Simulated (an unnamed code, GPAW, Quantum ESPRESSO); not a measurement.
# Bands by layer and vacuum level of monolayer Al2O3, part 5 of 9

Aim: the bands that angle-resolved photoemission would see on monolayer Al2O3, and the vacuum level.

unnamed code, Quantum ESPRESSO 7.5 and GPAW 26.7.0; DFT, LDA, plane-wave PAW, default files, scalar-relativistic (the session's first sound run).

So far, gap on the k-mesh (eV): step 2 (the crystal that the slab is cut from) 4.76.

## (6) Quantum ESPRESSO: self-consistent run

This step: DFT, LDA, plane waves, ultrasoft GBRV pseudopotentials, scalar-relativistic (Quantum ESPRESSO 7.5).

The main run's cell is run in Quantum ESPRESSO, with other potentials, to see which digits hang on the program.

scf.in reads:

```
&control
  calculation = 'scf'
  prefix = 'pes'
  outdir = './tmp'
  pseudo_dir = './pp'
  tprnfor = .true.
/
&system
  ibrav = 0
  nat = 5
  ntyp = 2
  ecutwfc = 40.0
  ecutrho = 200.0
  occupations = 'smearing'
  nbnd = 20
  smearing = 'fd'
  degauss = 0.00147
/
&electrons
  conv_thr = 3e-08
  mixing_beta = 0.3
  electron_maxstep = 120
  mixing_mode = 'local-TF'
/
ATOMIC_SPECIES
O 15.9990 o_lda_v1.2.uspp.F.UPF
Al 26.9815 al_lda_v1.uspp.F.UPF
CELL_PARAMETERS angstrom
 2.884324948 0.000000000 0.000000000
 -1.442162474 2.497898678 0.000000000
 0.000000000 0.000000000 19.151436989
ATOMIC_POSITIONS crystal
O 0.333333333 0.666666667 0.604969555
Al 0.000000000 -0.000000000 0.571326808
O 0.666666667 0.333333333 0.500000000
Al 0.000000000 -0.000000000 0.428673192
O 0.333333333 0.666666667 0.395030445
K_POINTS automatic
12 12 1 0 0 0
```

The run is started by

```
> OMP_NUM_THREADS=1 mpirun -n 4 pw.x -nk 4 -in scf.in > scf.out
```

The program printed:

```text
Program PWSCF v.7.5 starts

     This program is part of the open-source Quantum ESPRESSO suite
     for quantum simulation of materials; please cite
         "P. Giannozzi et al., J. Phys.:Condens. Matter 21 395502 (2009);
         "P. Giannozzi et al., J. Phys.:Condens. Matter 29 465901 (2017);
         "P. Giannozzi et al., J. Chem. Phys. 152 154105 (2020);
          URL
     in publications or presentations arising from this work. More details at

     Parallel version (MPI & OpenMP), running on       4 processor cores
     Number of MPI processes:                 4
     Threads/MPI process:                     1

     MPI processes distributed on     1 nodes
     111441 MiB available memory on the printing compute node when the environment starts

     Current dimensions of program PWSCF are:
     Max number of different atomic species (ntypx) = 10
     Max number of k-points (npk) =  40000
     Max angular momentum in pseudopotentials (lmaxx) =  4
     Message from routine setup:
     using ibrav=0 with symmetry is DISCOURAGED, use correct ibrav instead

     K-points division:     npool     =       4
     Subspace diagonalization in iterative solution of the eigenvalue problem:
     a serial algorithm will be used

     G-vector sticks info
     --------------------
     sticks:   dense  smooth     PW     G-vecs:    dense   smooth      PW
     Sum         421     313    109                44623    31549    5613

     Using Slab Decomposition

     bravais-lattice index     =            0
     lattice parameter (alat)  =       5.4506  a.u.
     unit-cell volume          =     931.1443 (a.u.)^3
     number of atoms/cell      =            5
     number of atomic types    =            2
     number of electrons       =        24.00
     number of Kohn-Sham states=           20
     kinetic-energy cutoff     =      40.0000  Ry
     charge density cutoff     =     200.0000  Ry
     scf convergence threshold =      3.0E-08
     mixing beta               =       0.3000
     number of iterations used =            8  local-TF  mixing
     Exchange-correlation= SLA  PZ   NOGX NOGC
                           (   1   1   0   0   0   0   0)

     celldm(1)=   5.450584  celldm(2)=   0.000000  celldm(3)=   0.000000
     celldm(4)=   0.000000  celldm(5)=   0.000000  celldm(6)=   0.000000

     crystal axes: (cart. coord. in units of alat)
               a(1) = (   1.000000   0.000000   0.000000 )
               a(2) = (  -0.500000   0.866025   0.000000 )
               a(3) = (   0.000000   0.000000   6.639833 )

     reciprocal axes: (cart. coord. in units 2 pi/alat)
               b(1) = (  1.000000  0.577350 -0.000000 )
               b(2) = (  0.000000  1.154701  0.000000 )
               b(3) = (  0.000000 -0.000000  0.150606 )

     PseudoPot. # 1 for O  read from file:
     ./pp/o_lda_v1.2.uspp.F.UPF
     Pseudo is Ultrasoft + core correction, Zval =  6.0
     Generated by new atomic code, or converted to UPF format
     Using radial grid of  737 points,  5 beta functions with:
                l(1) =   0
                l(2) =   0
                l(3) =   1
                l(4) =   1
                l(5) =   2
     Q(r) pseudized with  8 coefficients,  rinner =    0.900   0.900   0.900
                                                       0.900   0.900

     PseudoPot. # 2 for Al read from file:
     ./pp/al_lda_v1.uspp.F.UPF
     Pseudo is Ultrasoft + core correction, Zval =  3.0
     Generated by new atomic code, or converted to UPF format
     Using radial grid of  893 points,  3 beta functions with:
                l(1) =   0
                l(2) =   1
                l(3) =   2
     Q(r) pseudized with  8 coefficients,  rinner =    0.900   0.900   0.900
                                                       0.900   0.900

     atomic species   valence    mass     pseudopotential
     O                 6.00    15.99900     O ( 1.00)
     Al                3.00    26.98150     Al( 1.00)

     12 Sym. Ops. (no inversion) found

   Cartesian axes

     site n.     atom                  positions (alat units)
         1        O      tau(   1) = (  -0.0000000   0.5773503   4.0168970  )
         2        Al     tau(   2) = (   0.0000000   0.0000000   3.7935148  )
         3        O      tau(   3) = (   0.5000000   0.2886751   3.3199167  )
         4        Al     tau(   4) = (   0.0000000   0.0000000   2.8463186  )
         5        O      tau(   5) = (  -0.0000000   0.5773503   2.6229363  )

     number of k points=    19  Fermi-Dirac smearing, width (Ry)=  0.0015
                       cart. coord. in units 2pi/alat
        k(    1) = (   0.0000000   0.0000000   0.0000000), wk =   0.0138889
        k(    2) = (   0.0000000   0.0962250   0.0000000), wk =   0.0833333
        k(    3) = (   0.0000000   0.1924501   0.0000000), wk =   0.0833333
        k(    4) = (   0.0000000   0.2886751   0.0000000), wk =   0.0833333
        k(    5) = (   0.0000000   0.3849002   0.0000000), wk =   0.0833333
        k(    6) = (   0.0000000   0.4811252   0.0000000), wk =   0.0833333
        k(    7) = (   0.0000000  -0.5773503   0.0000000), wk =   0.0416667
        k(    8) = (   0.0833333   0.1443376   0.0000000), wk =   0.0833333
        k(    9) = (   0.0833333   0.2405626   0.0000000), wk =   0.1666667
        k(   10) = (   0.0833333   0.3367877   0.0000000), wk =   0.1666667
        k(   11) = (   0.0833333   0.4330127   0.0000000), wk =   0.1666667
        k(   12) = (   0.0833333   0.5292377   0.0000000), wk =   0.1666667
        k(   13) = (   0.1666667   0.2886751   0.0000000), wk =   0.0833333
        k(   14) = (   0.1666667   0.3849002   0.0000000), wk =   0.1666667
        k(   15) = (   0.1666667   0.4811252   0.0000000), wk =   0.1666667
        k(   16) = (   0.1666667   0.5773503   0.0000000), wk =   0.0833333
        k(   17) = (   0.2500000   0.4330127   0.0000000), wk =   0.0833333
        k(   18) = (   0.2500000   0.5292377   0.0000000), wk =   0.1666667
        k(   19) = (   0.3333333   0.5773503   0.0000000), wk =   0.0277778

     Dense  grid:    44623 G-vectors     FFT dimensions: (  25,  25, 180)

     Smooth grid:    31549 G-vectors     FFT dimensions: (  24,  24, 150)

     Initial potential from superposition of free atoms

     starting charge      23.9956, renormalised to      24.0000

     negative rho (up, down):  1.554E-04 0.000E+00
     Starting wfcs are   20 randomized atomic wfcs

[...]
iteration # 12     ecut=    40.00 Ry     beta= 0.30
     Davidson diagonalization with overlap
     ethr =  6.81E-07,  avg # of iterations =  5.1

     negative rho (up, down):  4.495E-04 0.000E+00

     total energy              =    -110.77293235 Ry
     estimated scf accuracy    <       0.00005545 Ry

     iteration # 13     ecut=    40.00 Ry     beta= 0.30
     Davidson diagonalization with overlap
     ethr =  2.31E-07,  avg # of iterations =  3.4

     negative rho (up, down):  2.992E-04 0.000E+00

     total energy              =    -110.77293968 Ry
     estimated scf accuracy    <       0.00001405 Ry

     iteration # 14     ecut=    40.00 Ry     beta= 0.30
     Davidson diagonalization with overlap
     ethr =  5.85E-08,  avg # of iterations =  3.8

     negative rho (up, down):  3.978E-04 0.000E+00

     total energy              =    -110.77295349 Ry
     estimated scf accuracy    <       0.00001288 Ry

     iteration # 15     ecut=    40.00 Ry     beta= 0.30
     Davidson diagonalization with overlap
     ethr =  5.37E-08,  avg # of iterations =  3.5

     negative rho (up, down):  3.194E-04 0.000E+00

     total energy              =    -110.77295516 Ry
     estimated scf accuracy    <       0.00000142 Ry

     iteration # 16     ecut=    40.00 Ry     beta= 0.30
     Davidson diagonalization with overlap
     ethr =  5.90E-09,  avg # of iterations =  1.9

     negative rho (up, down):  3.129E-04 0.000E+00

     total energy              =    -110.77295529 Ry
     estimated scf accuracy    <       0.00000026 Ry

     iteration # 17     ecut=    40.00 Ry     beta= 0.30
     Davidson diagonalization with overlap
     ethr =  1.08E-09,  avg # of iterations =  2.0

     negative rho (up, down):  3.129E-04 0.000E+00

     total energy              =    -110.77295532 Ry
     estimated scf accuracy    <       0.00000005 Ry

     iteration # 18     ecut=    40.00 Ry     beta= 0.30
     Davidson diagonalization with overlap
     ethr =  2.08E-10,  avg # of iterations =  2.0

     negative rho (up, down):  3.092E-04 0.000E+00

     End of self-consistent calculation

          k = 0.0000 0.0000 0.0000 (  4045 PWs)   bands (ev):

   -22.3135 -21.1334 -19.7910  -8.6019  -5.7145  -5.2584  -5.2584  -4.9833
    -4.9833  -4.2848  -4.2848  -3.8787   1.2834   3.6355   3.8617   4.6387
     5.1836   5.6947   6.9007   8.1811

          k = 0.0000 0.0962 0.0000 (  4037 PWs)   bands (ev):

   -22.2245 -21.0662 -19.7587  -8.5548  -6.0286  -5.3695  -5.3610  -5.3579
    -5.0384  -4.5148  -4.2972  -3.7285   1.6916   3.8245   4.0795   4.8358
     5.3791   5.8816   7.0677   8.2916

          k = 0.0000 0.1925 0.0000 (  4015 PWs)   bands (ev):

   -21.9666 -20.8759 -19.6752  -8.4721  -6.8536  -6.0656  -5.9169  -5.6034
    -5.1849  -4.6544  -4.3503  -3.6034   2.5900   4.3147   4.5835   5.3900
     5.9132   6.4095   7.5105   8.5369

          k = 0.0000 0.2887 0.0000 (  3992 PWs)   bands (ev):

   -21.5692 -20.5987 -19.5801  -8.5760  -7.9096  -6.7231  -6.5164  -5.8972
    -5.3758  -4.5392  -4.4482  -3.6702   3.4555   4.9297   5.1680   6.1758
     6.5741   6.9874   7.8431   8.5330

          k = 0.0000 0.3849 0.0000 (  3980 PWs)   bands (ev):

   -21.0886 -20.2975 -19.5341  -9.0134  -8.8914  -7.4480  -6.4291  -6.1592
    -5.5573  -4.5607  -4.3717  -3.9135   3.9064   5.3236   5.5899   6.9135
     7.0236   7.6167   8.0929   8.8022

          k = 0.0000 0.4811 0.0000 (  3940 PWs)   bands (ev):

   -20.6255 -20.0584 -19.5873  -9.5736  -9.4656  -7.9456  -6.3362  -6.0682
    -5.6849  -4.6479  -4.2504  -4.2399   4.0066   5.3033   5.5037   7.2588
     7.8219   8.5037   8.9478   9.4161

          k = 0.0000-0.5774 0.0000 (  3892 PWs)   bands (ev):

   -20.3930 -19.9663 -19.6641  -9.8172  -9.6456  -8.1233  -6.3984  -5.8486
    -5.7305  -4.6804  -4.4471  -4.1907   4.0140   5.2434   5.3940   7.2160
     8.6033   9.0542   9.3383  10.2197

          k = 0.0833 0.1443 0.0000 (  4025 PWs)   bands (ev):

   -22.0510 -20.9373 -19.7007  -8.4875  -6.5375  -5.9054  -5.8668  -5.4019
    -5.1626  -4.6003  -4.3949  -3.6146   2.3410   4.1676   4.4400   5.2157
     5.7492   6.2477   7.3792   8.4756

          k = 0.0833 0.2406 0.0000 (  3996 PWs)   bands (ev):

[...]
6.3877   6.8674   7.7837   8.5785

          k = 0.0833 0.3368 0.0000 (  3980 PWs)   bands (ev):

[...]
6.8977   7.2970   7.9205   8.6945

          k = 0.0833 0.4330 0.0000 (  3969 PWs)   bands (ev):

[...]
7.3761   8.3189   8.3243   9.2397

          k = 0.0833 0.5292 0.0000 (  3939 PWs)   bands (ev):

[...]
8.3732   8.9000   9.4138   9.8365

          k = 0.1667 0.2887 0.0000 (  3975 PWs)   bands (ev):

[...]
6.9306   7.3375   7.7616   8.4916

          k = 0.1667 0.3849 0.0000 (  3981 PWs)   bands (ev):

[...]
7.1857   7.9643   8.4418   8.8987

          k = 0.1667 0.4811 0.0000 (  3966 PWs)   bands (ev):

[...]
7.9332   8.7345   9.3402   9.4191

          k = 0.1667 0.5774 0.0000 (  3960 PWs)   bands (ev):

   -20.2395 -19.8966 -19.6783  -9.6155  -9.3725  -7.9197  -7.2149  -6.8554
    -5.6006  -5.3534  -4.4394  -3.7923   4.9307   5.8521   6.3391   7.5284
     8.6902   9.1141   9.4364  10.1016

          k = 0.2500 0.4330 0.0000 (  3983 PWs)   bands (ev):

   -20.4867 -19.9799 -19.5690  -9.1449  -9.0834  -8.1141  -7.0388  -6.9272
    -5.8619  -5.5823  -4.1763  -3.7958   5.1855   6.2831   7.0896   7.2794
     7.4696   8.8170   9.1774   9.3381

          k = 0.2500 0.5292 0.0000 (  3976 PWs)   bands (ev):

   -20.1410 -19.8562 -19.6946  -9.4200  -9.0972  -7.9489  -7.4336  -7.4301
    -6.1863  -5.1978  -4.4805  -3.6696   5.5055   6.0601   7.0680   8.0126
     8.3907   9.0063   9.5684   9.9133

          k = 0.3333 0.5774 0.0000 (  3966 PWs)   bands (ev):

   -19.8933 -19.8594 -19.8119  -9.4110  -8.9316  -7.9311  -7.7962  -7.5467
    -6.5220  -4.8693  -4.7514  -3.6059   5.7793   6.0194   7.3524   8.5558
     8.5829   9.2151   9.3848   9.6399

     the Fermi energy is    -1.9302 ev

!    total energy              =    -110.77295534 Ry
     estimated scf accuracy    <          2.6E-09 Ry
     smearing contrib. (-TS)   =       0.00000000 Ry
     internal energy E=F+TS    =    -110.77295534 Ry

     The total energy is F=E-TS. E is the sum of the following terms:
     one-electron contribution =    -862.84663933 Ry
     hartree contribution      =     439.16589043 Ry
     xc contribution           =     -30.62846847 Ry
     ewald contribution        =     343.53626202 Ry

     convergence has been achieved in  18 iterations

     negative rho (up, down):  3.092E-04 0.000E+00

     Forces acting on atoms (cartesian axes, Ry/au):

     atom    1 type  1   force =     0.00000000    0.00000000    0.00589772
     atom    2 type  2   force =     0.00000000    0.00000000    0.00042520
     atom    3 type  1   force =     0.00000000    0.00000000    0.00000000
     atom    4 type  2   force =    -0.00000000   -0.00000000   -0.00042520
     atom    5 type  1   force =     0.00000000    0.00000000   -0.00589772

     Total force =     0.008362     Total SCF correction =     0.000025

     XML data file, charge density, pseudopotentials, collected wavefunctions

     Called by init_run:

     Called by electrons:

     Called by c_bands:

     Called by *egterg:

     Called by h_psi:

     General routines

     Parallel routines

=------------------------------------------------------------------------------=
   JOB DONE.
=------------------------------------------------------------------------------=
```

This step gave:

```yaml
free_energy: -1507.1428 eV
fermi_energy: -1.930 eV
gap_on_the_k_mesh: 4.887 eV
```

## (7) Quantum ESPRESSO: planar potential

pp.x writes the bare plus Hartree potential and average.x takes its planar mean, whose flat part in the vacuum is the vacuum level.

pp.in reads:

```
&inputpp
  prefix = 'pes'
  outdir = './tmp'
  filplot = 'v.dat'
  plot_num = 11
/
```

average.in reads:

```
1
v.dat
1.0
400
3
3.779
```

The run is started by

```
> OMP_NUM_THREADS=1 pp.x -in pp.in > pp.out
> OMP_NUM_THREADS=1 average.x < average.in > average.out
```

The program printed:

```text
[banner, memory and clock lines left out]
Program POST-PROC v.7.5 starts

          URL

     ./tmp/pes.save/

     IMPORTANT: XC functional enforced from input :
     Exchange-correlation= PZ
                           (   1   1   0   0   0   0   0)
     Any further DFT definition will be discarded
     Please, verify this is what you really want

     G-vector sticks info

     negative rho (up, down):  3.092E-04 0.000E+00

     Calling punch_plot, plot_num =  11
     Writing data to file  v.dat
     Message from routine chdens:
     namelist plot not found or invalid, exiting
```

Numbers from this step:

```
ionisation potential, upper face                                    : 8.551 eV
upper vacuum level less the lowest empty level (Kohn–Sham affinity) : 3.664 eV
ionisation potential, lower face                                    : 8.551 eV
```

From the valence-band maximum. Table of planar mean, electrostatic potential by z:

| z (Å) | planar mean, electrostatic potential (eV) |
| --- | --- |
| 0 | 8.55 |
| 1 | 8.55 |
| 2 | 8.55 |
| 3 | 8.55 |
| 4 | 8.55 |
| 5 | 8.55 |
| 6 | 8.43 |
| 7 | 3.98 |
| 8 | -13.0 |
| 9 | -1.44 |
| 10 | -2.00 |
| 11 | -12.3 |
| 12 | 0.467 |
| 13 | 8.34 |
| 14 | 8.54 |
| 15 | 8.55 |
| 16 | 8.55 |
| 17 | 8.55 |
| 18 | 8.55 |
| 19 | 8.55 |

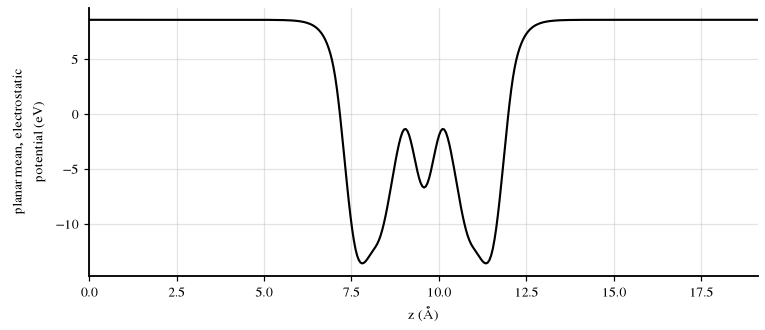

Planar mean, electrostatic potential against z.

(Part 5 of 9 ends here.)

[Logs are printed without paths, hosts, clocks, repeated set-up lines and the standing remarks that a program may print on its own settings, such as how far it seeks lower states.]

[Hosts, paths, dates, database ids (printed as entryN), source tags and the programs' standing remarks are cut or masked in the printed files.]

[Maps of the electrostatic potential energy from the unnamed code leave out the sawtooth potential of an applied field or a dipole correction, so their vacuum need not be flat; work functions include it.]
